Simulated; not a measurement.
**Run report: TiCo, single-point calculation**

The run: single-point calculation of TiCo (2 atoms in the cell). Method and program: DFT, LDA, PAW with the program's default frozen-core files, scalar-relativistic, spin-polarised.

The structure derives from a Materials Project entry. It belongs to a series of runs on one base structure; here: stretched by -2 % along [0.0, 0.0, 1.0] at fixed volume; collinear moments without spin-orbit coupling, PAW files. Figures and captions count atoms from 1; the log counts them from 0 in places.

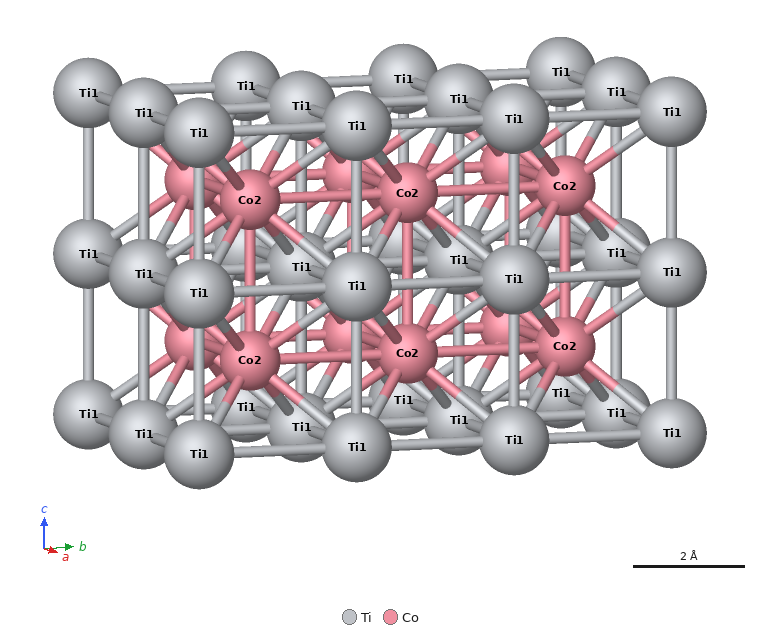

The structure as given in the input (ball-and-stick view of the cell of the calculation, repeated 2 × 3 × 2, seen slightly off an axis; atoms are numbered from 1 in the order of the input). Near neighbours in the crystal (not all of them lie inside the picture): Ti has 8 Co at 2.59 Å and 6 Ti at 2.93 to 3.02 Å; Co has 6 Co at 2.93 to 3.02 Å and 8 Ti at 2.59 Å.

**The input**
```yaml
crystal:
  lattice:
    - [3.016427615, 0.0, 0.0]
    - [0.0, 3.016427615, 0.0]
    - [0.0, 0.0, 2.9263887702]
  atoms:
    - { symbol: Ti, position: [0.0, 0.0, 0.0], spin: -1.0 }
    - { symbol: Co, position: [0.5, 0.5, 0.5], spin: 2.0 }
magnetization:
  spin_polarized: true
kpoints:
  mp_grid: { grid: [10, 10, 10] }
scf:
  occupations: { method: fermi_dirac, width: 0.05 }
  lower_state_search: "off"
hamiltonian:
  xc: lda
  pseudopotentials: { kind: paw }
output:
  forces: true
  stress: true
  eigenvalues: true
```

Machine: 3 threads of Arm Neoverse V1, 24 GiB of memory available, shared host.

Command:
```bash
dft run input.yaml --threads 3 --pin off --max-ram 6144MiB --backend cpu --events-out ev --progress --plain --runs-dir out
```

**The program's output**
```
Engine: dft, aarch64-unknown-linux-gnu
Pseudopotentials: kind: paw
Pseudopotential: Ti, paw, valence charge 12, recommended cutoff 420 eV (normal), Ti.paw
Pseudopotential: Co, paw, valence charge 17, recommended cutoff 420 eV (normal), Co.paw
Functional definition: SPW92
  exchange = slater_x
  correlation = pw_c
Crystal: 2 atoms, lattice volume = 26.627 Å³
Basis set: ecut = 420 eV, 497 PW (Γ)
Bands: 20, of which v1, the nominal top of the filled ones, is band 15 counted from 1 (14 counted from 0)
Symmetry: 16 space group operations
Space group: P4/mmm (ITA 123), of the structure as read, at distance tolerance 3.0e-5 Å
Magnetic group: BNS 123.339 (UNI 999), of the structure as read, at distance tolerance 3.0e-5 Å
k-points: 126 of 1000
Non-local potential: Ti, projectors of the file, l = 0: 3, l = 1: 2, l = 2: 3, l = 3: 1
Non-local potential: Co, projectors of the file, l = 0: 3, l = 1: 2, l = 2: 3, l = 3: 1
PAW form: soft (Blöchl's): semilocal exchange-correlation on the pseudo side does not see the compensation charge
PAW frozen core: Ti, regenerated for the run's functional, and the local potential with it (the file was generated under x = pbe(κ = 0.804, μ = 0.2195149727645171), c = pbe(β = 0.06672455060314922))
PAW frozen core: Co, regenerated for the run's functional, and the local potential with it (the file was generated under x = pbe(κ = 0.804, μ = 0.2195149727645171), c = pbe(β = 0.06672455060314922))
PAW one-centre angular grid: Ti, 590 points (default); XC on 64 Gauss nodes
PAW one-centre angular grid: Co, 590 points (default); XC on 64 Gauss nodes
Initial density: superposition of atomic densities (chi_scale 0.1, normalization cell)
Starting moments: Σ|m| = 3 μB on 2 of 2 sites
Initial wavefunctions: pseudopotential atomic-orbital guess
Functional: x = slater, c = lda
SCF iter   1: F=—  HF=-7514.607650 eV  |F-HF|=—  |Δ(HF+E_count)|=         —  Δρ=1.79e-1 (↑3.69e-2 ↓1.79e-1)  dr2=9.06e0  dr2_m=2.49e0  M=0.488 μB ∫|m|=1.075 μB  β_m=0.30  ethr=3.10e-3  ⟨swp⟩=3.7  Hψ=19219  notcnv=0
preconditioner: auto → none  [metal: Δε(μ)=0.009 eV  Ē_g=5.766 eV  σ=0.050 eV  W_gap=0.05  n_scr=6 (ndim 8)  ℏωp=25.9 eV  f_vac=0.000  D(μ)=1.19/eV (n_scr^D=6)  sad-step TF]
SCF iter   2: F=—  HF=-7514.291152 eV  |F-HF|=—  |Δ(HF+E_count)|=   3.16e-1  Δρ=1.17e-1 (↑1.17e-1 ↓8.47e-2)  dr2=5.94e0  dr2_m=2.47e-1  M=0.843 μB ∫|m|=1.748 μB  β_m=0.30  ethr=3.10e-3  ⟨swp⟩=2.9  Hψ=11277  notcnv=0  defer=8
SCF iter   3: F=—  HF=-7513.816214 eV  |F-HF|=—  |Δ(HF+E_count)|=   4.75e-1  Δρ=7.12e-2 (↑2.70e-2 ↓7.12e-2)  dr2=8.34e-1  dr2_m=5.60e-1  M=0.629 μB ∫|m|=1.289 μB  β_m=0.30  ethr=3.10e-3  ⟨swp⟩=2.1  Hψ=10125  notcnv=0  defer=3
SCF iter   4: F=—  HF=-7513.795449 eV  |F-HF|=—  |Δ(HF+E_count)|=   2.08e-2  Δρ=3.82e-2 (↑3.82e-2 ↓1.47e-2)  dr2=1.71e-1  dr2_m=1.46e-1  M=0.778 μB ∫|m|=1.397 μB  β_m=0.30  ethr=2.88e-3  ⟨swp⟩=2.0  Hψ=7929  notcnv=0
SCF iter   5: F=—  HF=-7513.827172 eV  |F-HF|=—  |Δ(HF+E_count)|=   3.17e-2  Δρ=4.82e-2 (↑1.48e-2 ↓4.82e-2)  dr2=3.27e-1  dr2_m=2.39e-1  M=0.667 μB ∫|m|=1.182 μB  β_m=0.30  ethr=5.90e-4  ⟨swp⟩=2.9  Hψ=9309  notcnv=0
SCF iter   6: F=—  HF=-7513.822593 eV  |F-HF|=—  |Δ(HF+E_count)|=   4.58e-3  Δρ=2.25e-2 (↑2.25e-2 ↓1.43e-2)  dr2=2.04e-2  dr2_m=8.23e-2  M=0.741 μB ∫|m|=1.214 μB  β_m=0.30  ethr=5.90e-4  ⟨swp⟩=2.1  Hψ=6984  notcnv=0
SCF iter   7: F=—  HF=-7513.830405 eV  |F-HF|=—  |Δ(HF+E_count)|=   7.81e-3  Δρ=1.80e-2 (↑1.70e-2 ↓1.80e-2)  dr2=2.51e-4  dr2_m=7.44e-2  M=0.721 μB ∫|m|=1.140 μB  β_m=0.30  ethr=7.02e-5  ⟨swp⟩=1.5  Hψ=6009  notcnv=0
SCF iter   8: F=—  HF=-7513.836825 eV  |F-HF|=—  |Δ(HF+E_count)|=   6.42e-3  Δρ=1.51e-2 (↑1.50e-2 ↓1.51e-2)  dr2=5.82e-6  dr2_m=5.53e-2  M=0.718 μB ∫|m|=1.092 μB  β_m=0.30  ethr=8.64e-7  ⟨swp⟩=2.0  Hψ=7799  notcnv=0
Mixer restart at iter 8: flushing history
spin-set hold released at iteration 8 (site moments contracting): the magnetisation degrees of freedom join the quasi-Newton model from the next iteration; the mixer history was flushed
SCF iter   9: F=—  HF=-7513.841432 eV  |F-HF|=—  |Δ(HF+E_count)|=   4.61e-3  Δρ=1.41e-2 (↑1.28e-2 ↓1.41e-2)  dr2=4.56e-4  dr2_m=4.42e-2  M=0.710 μB ∫|m|=1.046 μB  β_m=0.30  ethr=2.01e-8  ⟨swp⟩=3.0  Hψ=10492  notcnv=0
SCF iter  10: F=—  HF=-7513.880843 eV  |F-HF|=—  |Δ(HF+E_count)|=   3.94e-2  Δρ=2.58e-2 (↑2.54e-2 ↓2.58e-2)  dr2=6.16e-1  dr2_m=1.87e-3  M=0.767 μB ∫|m|=0.997 μB  β_m=0.15  ethr=2.01e-8  ⟨swp⟩=4.1  Hψ=15797  notcnv=0  recentre
SCF iter  11: F=—  HF=-7513.851086 eV  |F-HF|=—  |Δ(HF+E_count)|=   2.98e-2  Δρ=9.59e-3 (↑7.85e-3 ↓9.59e-3)  dr2=8.37e-4  dr2_m=1.85e-2  M=0.682 μB ∫|m|=0.909 μB  β_m=0.47  ethr=2.01e-8  ⟨swp⟩=4.0  Hψ=16502  notcnv=0
SCF iter  12: F=—  HF=-7513.857928 eV  |F-HF|=—  |Δ(HF+E_count)|=   6.84e-3  Δρ=6.26e-3 (↑3.05e-3 ↓6.26e-3)  dr2=6.17e-3  dr2_m=4.35e-3  M=0.599 μB ∫|m|=0.683 μB  β_m=0.75  ethr=2.01e-8  ⟨swp⟩=3.8  Hψ=15230  notcnv=0
SCF iter  13: F=—  HF=-7513.860581 eV  |F-HF|=—  |Δ(HF+E_count)|=   2.65e-3  Δρ=1.36e-3 (↑1.23e-3 ↓1.36e-3)  dr2=7.15e-5  dr2_m=3.82e-4  M=0.434 μB ∫|m|=0.470 μB  β_m=0.87  ethr=2.01e-8  ⟨swp⟩=3.8  Hψ=14700  notcnv=0
SCF iter  14: F=—  HF=-7513.861053 eV  |F-HF|=—  |Δ(HF+E_count)|=   4.72e-4  Δρ=8.14e-4 (↑8.14e-4 ↓6.33e-4)  dr2=7.32e-5  dr2_m=1.16e-4  M=0.372 μB ∫|m|=0.408 μB  β_m=0.94  ethr=2.01e-8  ⟨swp⟩=2.9  Hψ=10457  notcnv=0
SCF iter  15: F=—  HF=-7513.861342 eV  |F-HF|=—  |Δ(HF+E_count)|=   2.89e-4  Δρ=7.24e-4 (↑5.86e-4 ↓7.24e-4)  dr2=4.67e-4  dr2_m=1.30e-5  M=0.317 μB ∫|m|=0.353 μB  β_m=0.68  ethr=2.01e-8  ⟨swp⟩=3.1  Hψ=10911  notcnv=0
SCF iter  16: F=—  HF=-7513.861255 eV  |F-HF|=—  |Δ(HF+E_count)|=   8.68e-5  Δρ=4.08e-4 (↑4.08e-4 ↓1.24e-4)  dr2=4.16e-5  dr2_m=9.52e-6  M=0.296 μB ∫|m|=0.331 μB  β_m=0.84  ethr=2.01e-8  ⟨swp⟩=3.0  Hψ=10421  notcnv=0
SCF iter  17: F=—  HF=-7513.861296 eV  |F-HF|=—  |Δ(HF+E_count)|=   4.09e-5  Δρ=2.33e-4 (↑2.33e-4 ↓1.55e-4)  dr2=3.66e-5  dr2_m=5.90e-7  M=0.246 μB ∫|m|=0.276 μB  β_m=0.86  ethr=2.01e-8  ⟨swp⟩=3.0  Hψ=10383  notcnv=0
SCF iter  18: F=—  HF=-7513.861318 eV  |F-HF|=—  |Δ(HF+E_count)|=   2.18e-5  Δρ=7.44e-4 (↑4.53e-4 ↓7.44e-4)  dr2=3.17e-4  dr2_m=6.65e-6  M=0.232 μB ∫|m|=0.260 μB  β_m=0.52  ethr=2.01e-8  ⟨swp⟩=2.2  Hψ=8311  notcnv=0  recentre
SCF iter  19: F=—  HF=-7513.861301 eV  |F-HF|=—  |Δ(HF+E_count)|=   1.66e-5  Δρ=1.35e-4 (↑1.35e-4 ↓4.98e-5)  dr2=5.84e-6  dr2_m=8.77e-7  M=0.233 μB ∫|m|=0.260 μB  β_m=0.64  ethr=2.01e-8  ⟨swp⟩=2.0  Hψ=8816  notcnv=0
SCF iter  20: F=—  HF=-7513.861310 eV  |F-HF|=—  |Δ(HF+E_count)|=   8.93e-6  Δρ=1.07e-4 (↑1.07e-4 ↓5.27e-5)  dr2=3.71e-6  dr2_m=7.33e-7  M=0.210 μB ∫|m|=0.235 μB  β_m=0.10  ethr=2.01e-8  ⟨swp⟩=2.2  Hψ=8981  notcnv=0
SCF iter  21: F=—  HF=-7513.861315 eV  |F-HF|=—  |Δ(HF+E_count)|=   5.30e-6  Δρ=8.38e-5 (↑8.38e-5 ↓5.29e-5)  dr2=1.65e-6  dr2_m=7.89e-7  M=0.194 μB ∫|m|=0.216 μB  β_m=0.34  ethr=1.28e-8  ⟨swp⟩=2.0  Hψ=8911  notcnv=0
SCF iter  22: F=—  HF=-7513.861327 eV  |F-HF|=—  |Δ(HF+E_count)|=   1.12e-5  Δρ=1.39e-4 (↑1.39e-4 ↓9.05e-5)  dr2=1.05e-5  dr2_m=7.20e-7  M=0.153 μB ∫|m|=0.170 μB  β_m=0.23  ethr=5.68e-9  ⟨swp⟩=3.0  Hψ=10631  notcnv=0  recentre
SCF iter  23: F=—  HF=-7513.861321 eV  |F-HF|=—  |Δ(HF+E_count)|=   5.60e-6  Δρ=7.89e-5 (↑7.89e-5 ↓4.67e-5)  dr2=9.79e-7  dr2_m=7.85e-7  M=0.173 μB ∫|m|=0.193 μB  β_m=0.95  ethr=5.68e-9  ⟨swp⟩=2.9  Hψ=10042  notcnv=0
SCF iter  24: F=—  HF=-7513.861321 eV  |F-HF|=—  |Δ(HF+E_count)|=   2.03e-7  Δρ=7.64e-5 (↑3.20e-5 ↓7.64e-5)  dr2=9.44e-7  dr2_m=6.12e-7  M=0.175 μB ∫|m|=0.195 μB  β_m=0.24  ethr=3.38e-9  ⟨swp⟩=2.2  Hψ=6577  notcnv=0
SCF iter  25: F=—  HF=-7513.861327 eV  |F-HF|=—  |Δ(HF+E_count)|=   6.07e-6  Δρ=4.42e-5 (↑4.42e-5 ↓2.85e-5)  dr2=4.32e-7  dr2_m=2.54e-7  M=0.150 μB ∫|m|=0.168 μB  β_m=0.49  ethr=3.26e-9  ⟨swp⟩=3.0  Hψ=10535  notcnv=0
SCF iter  26: F=—  HF=-7513.861338 eV  |F-HF|=—  |Δ(HF+E_count)|=   1.12e-5  Δρ=1.50e-4 (↑1.50e-4 ↓1.36e-4)  dr2=1.81e-5  dr2_m=1.79e-7  M=0.097 μB ∫|m|=0.108 μB  β_m=0.27  ethr=1.49e-9  ⟨swp⟩=3.5  Hψ=13135  notcnv=0  recentre
SCF iter  27: F=—  HF=-7513.861335 eV  |F-HF|=—  |Δ(HF+E_count)|=   3.29e-6  Δρ=8.02e-5 (↑8.02e-5 ↓5.75e-5)  dr2=4.17e-6  dr2_m=1.12e-7  M=0.112 μB ∫|m|=0.125 μB  β_m=0.80  ethr=1.49e-9  ⟨swp⟩=3.0  Hψ=10531  notcnv=0
SCF iter  28: F=—  HF=-7513.861343 eV  |F-HF|=—  |Δ(HF+E_count)|=   8.55e-6  Δρ=2.04e-4 (↑2.04e-4 ↓2.01e-4)  dr2=3.61e-5  dr2_m=1.13e-7  M=0.066 μB ∫|m|=0.074 μB  β_m=0.90  ethr=1.49e-9  ⟨swp⟩=3.4  Hψ=12965  notcnv=0  recentre
SCF iter  29: F=—  HF=-7513.861342 eV  |F-HF|=—  |Δ(HF+E_count)|=   9.71e-7  Δρ=1.48e-4 (↑1.48e-4 ↓1.41e-4)  dr2=1.79e-5  dr2_m=6.96e-8  M=0.067 μB ∫|m|=0.074 μB  β_m=0.95  ethr=1.49e-9  ⟨swp⟩=1.5  Hψ=5953  notcnv=0
SCF iter  30: F=—  HF=-7513.861344 eV  |F-HF|=—  |Δ(HF+E_count)|=   1.78e-6  Δρ=1.12e-4 (↑1.12e-4 ↓1.02e-4)  dr2=1.00e-5  dr2_m=3.21e-8  M=0.039 μB ∫|m|=0.043 μB  β_m=0.98  ethr=1.49e-9  ⟨swp⟩=3.0  Hψ=10716  notcnv=0
SCF iter  31: F=—  HF=-7513.861347 eV  |F-HF|=—  |Δ(HF+E_count)|=   2.81e-6  Δρ=1.94e-4 (↑1.85e-4 ↓1.94e-4)  dr2=3.12e-5  dr2_m=4.29e-8  M=0.011 μB ∫|m|=0.012 μB  β_m=0.33  ethr=1.49e-9  ⟨swp⟩=3.0  Hψ=10748  notcnv=0  recentre
SCF iter  32: F=—  HF=-7513.861345 eV  |F-HF|=—  |Δ(HF+E_count)|=   1.96e-6  Δρ=1.03e-4 (↑9.07e-5 ↓1.03e-4)  dr2=8.17e-6  dr2_m=6.64e-8  M=0.021 μB ∫|m|=0.023 μB  β_m=0.60  ethr=1.49e-9  ⟨swp⟩=2.9  Hψ=9959  notcnv=0
SCF iter  33: F=—  HF=-7513.861345 eV  |F-HF|=—  |Δ(HF+E_count)|=   1.32e-7  Δρ=6.28e-5 (↑3.46e-5 ↓6.28e-5)  dr2=1.20e-6  dr2_m=6.55e-8  M=-0.013 μB ∫|m|=0.014 μB  β_m=1.00  ethr=1.49e-9  ⟨swp⟩=3.0  Hψ=10806  notcnv=0
SCF iter  34: F=—  HF=-7513.861345 eV  |F-HF|=—  |Δ(HF+E_count)|=   7.62e-8  Δρ=7.69e-5 (↑7.69e-5 ↓6.54e-5)  dr2=4.07e-6  dr2_m=3.03e-8  M=-0.013 μB ∫|m|=0.014 μB  β_m=0.71  ethr=1.49e-9  ⟨swp⟩=2.0  Hψ=8545  notcnv=0  recentre
SCF iter  35: F=—  HF=-7513.861345 eV  |F-HF|=—  |Δ(HF+E_count)|=   6.50e-8  Δρ=4.45e-5 (↑4.29e-5 ↓4.45e-5)  dr2=1.64e-6  dr2_m=5.56e-9  M=0.008 μB ∫|m|=0.009 μB  β_m=0.89  ethr=1.49e-9  ⟨swp⟩=3.0  Hψ=10641  notcnv=0
iter 36 did not close the SCF: its close was put off for a magnetic moment that had not settled (scf_convergence_deferred on its scf_iter line)
SCF iter  36: F=-7513.861345 eV  HF=-7513.861345 eV  |F-HF|=1.87e-8  |Δ(HF+E_count)|=   7.50e-8  Δρ=5.76e-6 (↑5.76e-6 ↓5.07e-6)  dr2=2.01e-8  dr2_m=4.72e-10  M=0.004 μB ∫|m|=0.004 μB  β_m=0.75  ethr=3.45e-10  ⟨swp⟩=3.0  Hψ=20845  notcnv=0
iter 37 did not close the SCF: its close was put off for a magnetic moment that had not settled (scf_convergence_deferred on its scf_iter line)
SCF iter  37: F=-7513.861345 eV  HF=-7513.861345 eV  |F-HF|=7.93e-9  |Δ(HF+E_count)|=   7.92e-9  Δρ=3.62e-6 (↑3.03e-6 ↓3.62e-6)  dr2=8.18e-9  dr2_m=1.73e-10  M=0.002 μB ∫|m|=0.003 μB  β_m=0.61  ethr=6.94e-11  ⟨swp⟩=2.0  Hψ=16902  notcnv=0
iter 38 did not close the SCF: its close was put off for a magnetic moment that had not settled (scf_convergence_deferred on its scf_iter line)
SCF iter  38: F=-7513.861345 eV  HF=-7513.861345 eV  |F-HF|=1.66e-9  |Δ(HF+E_count)|=  9.19e-10  Δρ=1.87e-6 (↑1.85e-6 ↓1.87e-6)  dr2=1.89e-9  dr2_m=1.05e-10  M=0.002 μB ∫|m|=0.002 μB  β_m=0.48  ethr=2.82e-11  ⟨swp⟩=2.0  Hψ=14545  notcnv=0
iter 39 did not close the SCF: its close was put off for a magnetic moment that had not settled (scf_convergence_deferred on its scf_iter line)
SCF iter  39: F=-7513.861345 eV  HF=-7513.861345 eV  |F-HF|=9.06e-10  |Δ(HF+E_count)|=  6.74e-10  Δρ=1.59e-6 (↑1.59e-6 ↓1.36e-6)  dr2=1.12e-9  dr2_m=4.28e-11  M=0.001 μB ∫|m|=0.002 μB  β_m=0.58  ethr=6.51e-12  ⟨swp⟩=1.0  Hψ=14988  notcnv=0
SCF iter  40: F=-7513.861345 eV  HF=-7513.861345 eV  |F-HF|=8.46e-11  |Δ(HF+E_count)|=   1.44e-9  Δρ=5.24e-7 (↑5.24e-7 ↓4.94e-7)  dr2=1.05e-10  dr2_m=6.85e-12  M=0.001 μB ∫|m|=0.001 μB  ethr=3.86e-12  ⟨swp⟩=1.0  Hψ=16622  notcnv=0
SCF 1 converged in 40 iterations: F = -7513.861345 eV  dr2 = 1.05e-10
  greatest PAW one-centre occupation: 1.001 electrons in one spin orbital (limit 2), on the Co atom at site 1 (counted from 0), in its partial waves of l = 1
```

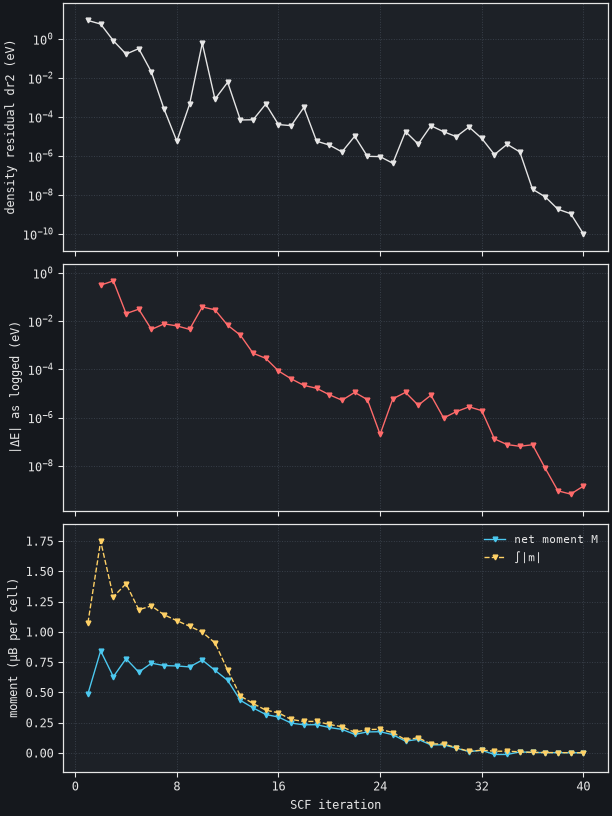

Convergence of the self-consistent field: density residual dr2, size of the energy change and magnetic moment against the SCF iteration. The residual falls unevenly and jumps up by a factor of two or more 10 times on the way down. The net moment goes from 0.5 to 0.0 μB per cell, and ∫|m| falls to zero.

```
SCF converged after 40 iterations
Magnetization: 0.0006 μB (14.5003 up, 14.4997 down)
Absolute magnetization: 0.0006 μB (∫|ρ↑−ρ↓|, with the PAW one-centre terms)
Spin contamination: 0.0000 ħ² per cell (⟨S²⟩ above its minimum at these occupations)
Per-site moments (μB) at R_I (Å): [(9.11889621954824e-6, 1.0669610198249395), (0.000583385306699799, 1.0669610198249395)]
Free energy (F): -7513.861345 eV
Harris-Foulkes:  -7513.861345 eV  (|F-HF|=8.46e-11)
Internal energy: -7513.837396 eV  (E = F + TS)
E sigma→0 (E₀):  -7513.849371 eV
Entropy (-TS):   -0.023949 eV (-11.974 meV/atom)
Fermi energy:    16.252398 eV
--- Per-component energies (eV) ---
  E_band       = -406.759578
  E_kinetic    = 729.512878
  E_local      = -3895.527458  (includes V_loc(G=0)·N_el)
  E_nonlocal   = 469.665818
  E_hartree    = 1639.625291
  E_xc         = -255.171927
  E_vxc        = -327.421795  (∫ρ·V_xc dr)
  E_paw        = -2451.759795  (= ΣΔE_a)
  E_vpaw       = -662.240372  (= ΣTr[D̂ρ^β])
  E_aug_tail   = 0.000128  (compensation charges beyond the density's cutoff)
  E_ewald      = -3750.926533
  E_core_change = 0.744201  (= ΣΔE_core)
  E_smearing   = -0.023949  (= −TS)
  E_closure    = 0.000000  (closes the sum)
  Σ components = -7513.861345   (vs F -7513.861345, Δ=0.00e0)
--- Forces (eV/Å), atoms counted from 1 ---
  atom   1  Ti     0.00000000     0.00000000     0.00000000
  atom   2  Co    -0.00000000    -0.00000000     0.00000000
  max |Σ_I F_I| component: 1.26e-29 eV/Å
--- Stress (GPa, compression-positive) ---
      -16.021274       0.000000       0.000000
        0.000000     -16.021274       0.000000
        0.000000       0.000000     -13.678193
  P = ⅓ Tr σ = -15.2402 GPa (-152.402 kbar)
--- Band table (eV; the first three rows and the last of 252) ---
  k-point 0 ↑: bands = ["-77.9169", "-41.6079", "-41.6079", "-41.6026", "-40.3269", "-16.7457", "-16.7457", "-16.7068", "8.6193", "12.4590", "12.5200", "14.7217", "14.8682", "14.8682", "16.9000", "17.1160", "18.9617", "18.9799", "18.9799", "24.8369"]
  k-point 1 ↑: bands = ["-77.9167", "-41.6077", "-41.6077", "-41.6071", "-40.3213", "-16.7430", "-16.7430", "-16.7427", "8.8257", "12.5521", "12.6187", "14.7625", "14.8458", "14.8458", "16.9610", "17.0150", "18.6841", "18.6841", "18.9131", "24.8757"]
  k-point 2 ↑: bands = ["-77.9162", "-41.6188", "-41.6070", "-41.6070", "-40.3065", "-16.8360", "-16.7358", "-16.7358", "9.4218", "12.8213", "12.8629", "14.7919", "14.7919", "14.8742", "16.7230", "17.0941", "18.0372", "18.0372", "18.7810", "23.0093"]
  k-point 125 ↓: bands = ["-77.9116", "-41.6284", "-41.6237", "-41.6237", "-40.2308", "-17.0029", "-16.9480", "-16.9480", "13.8345", "13.8345", "13.9092", "14.1140", "14.1140", "14.2509", "15.6457", "15.7143", "19.2826", "19.4319", "23.2085", "24.6513"]
```

**Summary**

- outcome: converged
- space group (tolerance 0.01 Å): P4/mmm (123)
- electrons treated: 29
- free energy: −7513.8613 eV
- Fermi energy: 16.252 eV
- net moment of the cell: 0.00 μB
- integrated absolute moment: 0.00 μB
- pressure: −15.24 GPa
- largest force (length of the vector): under 0.001 eV/Å
- wall time: 15 s (CPU time 32 s)
- peak memory: 0.4 GiB

**Notes**

The cell is under a tension of 15.2 GPa at this level, so it is not at its equilibrium volume.
